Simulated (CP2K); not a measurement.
# C4H4N2 (pyrimidine), step by step

Aim: a structure relaxation (PM6), then the harmonic vibrations of C4H4N2 (pyrimidine). 

The calculation is run with CP2K 2026.2.

7 further runs of the same task are left out: 4 that didn't finish, 3 set aside as unsound or not needed.

**The experiment to reproduce.**

From CRC Handbook of Chemistry and Physics, for the gas at 298.15 K: heat of formation 46.8 kcal/mol.

How close the calculation comes is told below.

## 1. Starting point

The species is C4H4N2 (10 atoms), meant as a singlet with charge 0. SMILES: `c1cncnc1`. All atoms were displaced at random from a relaxed shape. The run starts from this shape.

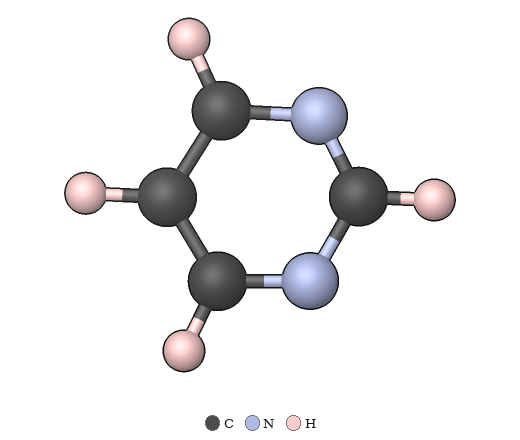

The structure, seen from a chosen angle (carbon dark grey, nitrogen light blue, hydrogen pink).

## 2. A structure relaxation at PM6 (run 1)

The input, molecule.inp:

```
&GLOBAL
    PROJECT molecule
    RUN_TYPE GEO_OPT
    PRINT_LEVEL LOW
&END

# ionic moves
&MOTION
    &GEO_OPT
        OPTIMIZER BFGS
        MAX_ITER 100
        MAX_FORCE 1.0E-04
        RMS_FORCE 6.7E-05
    &END
    # extra output
    &PRINT
        &TRAJECTORY
            &EACH
                GEO_OPT 1
            &END
        &END
        &FORCES ON
            &EACH
                GEO_OPT 1
            &END
        &END
        &RESTART OFF
        &END
        &RESTART_HISTORY OFF
        &END
    &END
&END

&FORCE_EVAL
    METHOD QUICKSTEP
    &DFT
        CHARGE 0
        MULTIPLICITY 1
        &QS
            METHOD PM6
            EPS_DEFAULT 1.0E-10
            &SE
                &COULOMB
                    CUTOFF [angstrom] 50
                    RC_RANGE [angstrom] 0
                &END
                &EXCHANGE
                    CUTOFF [angstrom] 50
                    RC_RANGE [angstrom] 0
                &END
            &END
        &END
        &POISSON
            PERIODIC NONE
            POISSON_SOLVER ANALYTIC
        &END
        &SCF
            SCF_GUESS ATOMIC
            EPS_SCF 1.0E-07
            MAX_SCF 100
            ADDED_MOS 2
            &DIAGONALIZATION
                ALGORITHM STANDARD
            &END
            &MIXING
                METHOD DIRECT_P_MIXING
                ALPHA 0.4
            &END
        &END
        &PRINT
            &MOMENTS
                PERIODIC F
                REFERENCE COM
                MAX_MOMENT 1
            &END
            &MULLIKEN OFF
            &END
            &HIRSHFELD OFF
            &END
        &END
    &END
    # atoms, cell and kinds
    &SUBSYS
        &CELL
            ABC [angstrom] 11.1 12.1 11.4
            PERIODIC NONE
        &END
        &COORD
            UNIT bohr
            C      1.2988730    -0.6187663    -1.5656135
            C     -0.2677515    -2.3650036    -0.2360287
            N     -1.9070587    -1.4762087     1.5419957
            C     -1.9083532     0.8441255     2.0655519
            N     -0.3259910     2.5656358     0.9884723
            C      1.1889363     1.8616694    -0.7993220
            H      2.7143459    -1.3579459    -3.0059722
            H     -0.3676972    -4.3957902    -0.7092350
            H     -3.1895478     1.5159421     3.4399932
            H      2.3726683     3.3330404    -1.5818708
        &END
        &TOPOLOGY
            &CENTER_COORDINATES
            &END
        &END
    &END
&END
```

Started as:

```console
$ OMP_NUM_THREADS=1 cp2k.psmp molecule.inp > molecule.out
```

What it wrote:

```text
CP2K| version string:                                       CP2K version 2026.2
[...]
 GLOBAL| Method name                                                        CP2K
[...]
 GLOBAL| Run type                                                        GEO_OPT
[...]
                             - Atoms:                                         10
[...]
                             - Spherical basis functions:                     28
[...]
 Number of electrons:                                                         30
[...]
     1 P_Mix/Diag. 0.40E+00    0.0     0.72927128       -24.4188765365 -2.44E+01
[...]
  *** SCF run converged in    18 steps ***
[...]
 ENERGY| Total FORCE_EVAL ( QS ) energy [hartree]            -33.132029499112996
[...]
 OPT| Step number                                                              0
[...]
 OPT| Total energy [hartree]                                      -33.1320294991
[...]
 OPT| Step number                                                              9
[...]
 OPT| Total energy [hartree]                                      -33.1558609324
[...]
 OPT| Step number                                                             10
[...]
 OPT| Total energy [hartree]                                      -33.1558612126
[...]
 ***                    GEOMETRY OPTIMIZATION COMPLETED                      ***
[...]
    14 DIIS/Diag.  0.43E-07    0.0     0.00000005       -33.1558612126 -1.07E-13
  *** SCF run converged in    14 steps ***
  Core-core repulsion energy [eV]:                           2466.58252759825928
  Core Hamiltonian energy [eV]:                             -1437.67857321285237
  Two-electron integral energy [eV]:                        -3862.24164187147790
  Electronic energy [eV]:                                   -3368.79939414859155
  Total energy [eV]:                                         -902.21686655033204
  Atomic reference energy [eV]:                               904.17671804727081
  Heat of formation [kcal/mol]:                                45.19525276938806
[...]
 SE_DIPOLE| Moment [Debye]         -1.53798590       0.75257333       1.70115089
 SE_DIPOLE| Derivative [a.u.]       0.00000000       0.00000000       0.00000000
 ENERGY| Total FORCE_EVAL ( QS ) energy [hartree]            -33.155861212584099
[...]
```

It took 0.85 s on 1 thread of Arm Neoverse N1, shared host; peak memory 0.14 GiB.

Steps, from the record of the run:

| step | energy from the first frame kept (eV) | largest force (eV/Å) |
| --- | --- | --- |
| 1 | 0.0000 | 1.4241 |
| 2 | -0.0048 | 1.1667 |
| 3 | -0.0563 | 0.5858 |
| 4 | -0.0612 | 0.5067 |
| 5 | -0.0690 | 0.2458 |
| 6 | -0.0703 | 0.1520 |
| 7 | -0.0715 | 0.0695 |
| 8 | -0.0718 | 0.0392 |
| 9 | -0.0718 | 0.0099 |
| 10 | -0.0718 | 0.0033 |
| 11 | -0.0718 | 0.0033 |

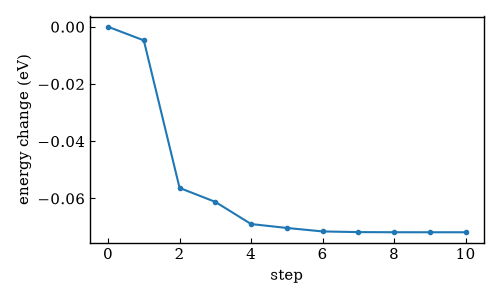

Energy along the run.

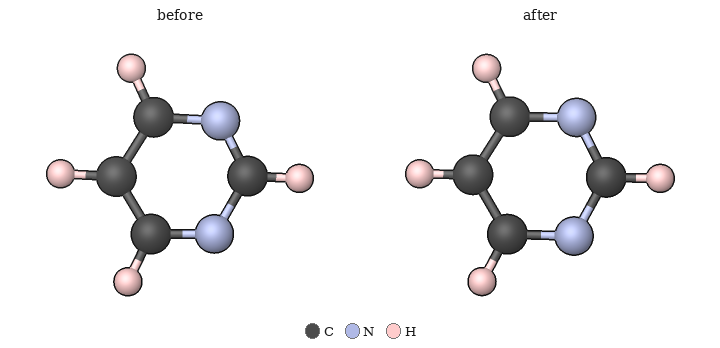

Before and after, at one scale.

After the run. Bond lengths: C1–C2 1.404 Å, C2–N3 1.359 Å, N3–C4 1.366 Å, C4–N5 1.366 Å, C1–C6 1.404 Å, N5–C6 1.360 Å, C1–H7 1.086 Å, C2–H8 1.097 Å, C4–H9 1.102 Å, C6–H10 1.097 Å. Some angles: C1–C2–N3 121.7°, C2–C1–C6 117.5°, C2–N3–C4 117.1°, N3–C4–N5 124.9°, C4–N5–C6 117.0°, C1–C6–N5 121.8°, C1–C2–H8 121.8°, N3–C2–H8 116.4°, C2–C1–H7 121.3°, C6–C1–H7 121.3°.

## 3. The harmonic vibrations at PM6 (run 2)

The input, job.inp:

```
&GLOBAL
  PROJECT_NAME job
  RUN_TYPE VIBRATIONAL_ANALYSIS
  PRINT_LEVEL LOW
&END GLOBAL
&FORCE_EVAL
  METHOD Quickstep
  &DFT
    ! Quickstep
    &QS
      METHOD PM6
      EPS_DEFAULT 1.0E-10
      &SE
        &COULOMB
          CUTOFF [angstrom] 50
          RC_RANGE [angstrom] 0
        &END COULOMB
        &EXCHANGE
          CUTOFF [angstrom] 50
          RC_RANGE [angstrom] 0
        &END EXCHANGE
      &END SE
    &END QS
    ! cluster boundary conditions
    &POISSON
      PERIODIC NONE
      POISSON_SOLVER ANALYTIC
    &END POISSON
    ! self-consistent field
    &SCF
      SCF_GUESS ATOMIC
      EPS_SCF 1.0E-08
      MAX_SCF 100
      ADDED_MOS 2
      &DIAGONALIZATION
        ALGORITHM STANDARD
      &END DIAGONALIZATION
      &MIXING
        METHOD DIRECT_P_MIXING
        ALPHA 0.4
      &END MIXING
    &END SCF
    &PRINT
      &MOMENTS
        PERIODIC F
        REFERENCE COM
        MAX_MOMENT 1
      &END MOMENTS
      &MULLIKEN OFF
      &END MULLIKEN
      &HIRSHFELD OFF
      &END HIRSHFELD
    &END PRINT
  &END DFT
  ! atoms, cell and kinds
  &SUBSYS
    ! vacuum box
    &CELL
      ABC 11.1 12.1 11.5
      PERIODIC NONE
    &END CELL
    &COORD
      UNIT bohr
      C     12.0777215    11.2746579     9.0289451
      C     10.4421258     9.5810985    10.2530322
      N      8.7972269    10.3615951    12.0655460
      C      8.8012294    12.8763293    12.6506487
      N     10.3284682    14.6470177    11.5557905
      C     11.9594285    13.8259601     9.7484224
      H     13.3843160    10.6354712     7.5807649
      H     10.4237671     7.5580069     9.7992504
      H      7.4722606    13.5258602    14.1167738
      H     13.1778634    15.2630477     8.8830375
    &END COORD
    &TOPOLOGY
      &CENTER_COORDINATES
      &END CENTER_COORDINATES
    &END TOPOLOGY
  &END SUBSYS
&END FORCE_EVAL
&VIBRATIONAL_ANALYSIS
  DX 0.01
  INTENSITIES T
  NPROC_REP 1
  ! extra output
  &PRINT
    &PROGRAM_RUN_INFO ON
    &END PROGRAM_RUN_INFO
  &END PRINT
&END VIBRATIONAL_ANALYSIS
```

Started as:

```console
$ OMP_NUM_THREADS=1 cp2k.psmp -i job.inp > job.out 2>&1
```

What it wrote:

```text
CP2K| version string:                                       CP2K version 2026.2
[...]
 GLOBAL| Method name                                                        CP2K
[...]
 GLOBAL| Run type                                           VIBRATIONAL_ANALYSIS
[...]
                             - Atoms:                                         10
[...]
                             - Spherical basis functions:                     28
[...]
  Dipole moment [Debye]
    X=    0.00237122 Y=    0.00500123 Z=   -0.00827250     Total=     0.00995336
 VIB|
[...]
 VIB|Frequency (cm^-1)  3.2332650511E+02    3.8008196562E+02    6.1641012882E+02
 VIB|IR int (KM/Mole)   5.6848907187E+00    1.2744208568E-05    1.0111841884E+01
[...]
 VIB|Frequency (cm^-1)  1.5924127344E+03    1.6004361614E+03    2.7115506365E+03
 VIB|IR int (KM/Mole)   1.4437455500E+02    7.5140752286E+01    2.1552288503E+02
[...]
 VIB|Frequency (cm^-1)  2.7243740913E+03    2.7270798121E+03    2.7640300677E+03
 VIB|IR int (KM/Mole)   2.0359188443E+02    4.4384988920E+00    1.6835945555E+02
[...]
```

It took 3.6 s on 1 thread of Arm Neoverse N1, shared host; peak memory 0.14 GiB.

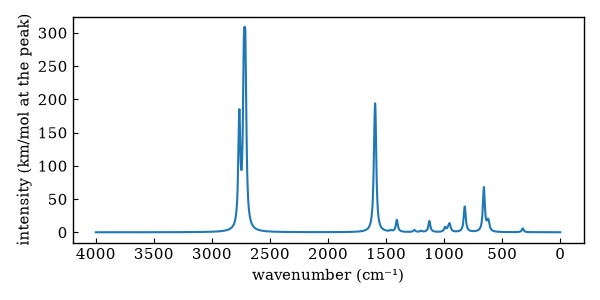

Harmonic infrared spectrum, unscaled, lines broadened by 10 cm⁻¹.

## 4. Results

| quantity | value |
| --- | --- |
| run 1, PM6: total energy at the end | -33.15586 Eh |
| run 1, PM6: dipole moment | 2.41 D |
| run 1, PM6: heat of formation | 45.2 kcal/mol |
| run 2, PM6: lowest harmonic wavenumber | 323 cm⁻¹ |
| run 2, PM6: highest harmonic wavenumber | 2764 cm⁻¹ |
| run 2, PM6: zero-point energy | 186.3 kJ/mol |

In words: The optimisation (run 1, PM6) took 10 steps. The measured heat of formation at 298 K is 46.8 kcal/mol (CRC Handbook of Chemistry and Physics); the method is off by -1.6 kcal/mol. All 24 modes (run 2, PM6) are real, so the shape is a minimum at this level.
